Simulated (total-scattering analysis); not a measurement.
# Neighbours and bond angles in glassy 67GeO₂–33Li₂O (mol %)

600 atoms of glassy 67GeO₂–33Li₂O (mol %) at 300 K were simulated by classical molecular dynamics, Morse and Coulomb pair potential with partial charges (Pedone, Malavasi, Menziani, Cormack and Segre, J. Phys. Chem. B 110, 11780 (2006)). The density is 3.27 g/cm³. All curves are averages over 8.4 ps. How it was made: 600 atoms placed at random at 3.35 g/cm³, melted at 4000 K for 8 ps, cooled at 100 K/ps. So fast a quench leaves no time for crystals.

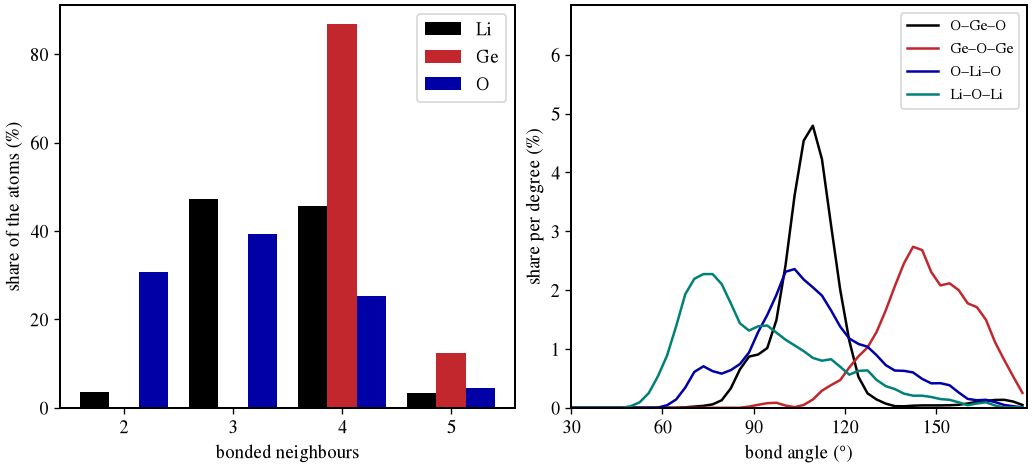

Two atoms count as bonded up to 2.22 Å for Ge–O and 2.64 Å for Li–O, each the first minimum of its pair function. Li atoms have three or four neighbours about equally often (47 and 46 %; 3.49 on average). 87 % of the Ge atoms have four neighbours (4.14 on average). 39 % of the O atoms have three neighbours (3.04 on average). The O–Ge–O angle is most often about 109°, near the 109.5° in a regular tetrahedron. The Ge–O–Ge angle is most often about 143°. The O–Li–O angle is most often about 103°. 34 % of the oxygen atoms are bound to one network former alone (non-bridging).

Cost of the run (LAMMPS, dynamics of 30116 steps in all, Li66Ge67O167, 600 atoms): 92 s of wall time on 1 thread of Arm Neoverse V1, shared host.
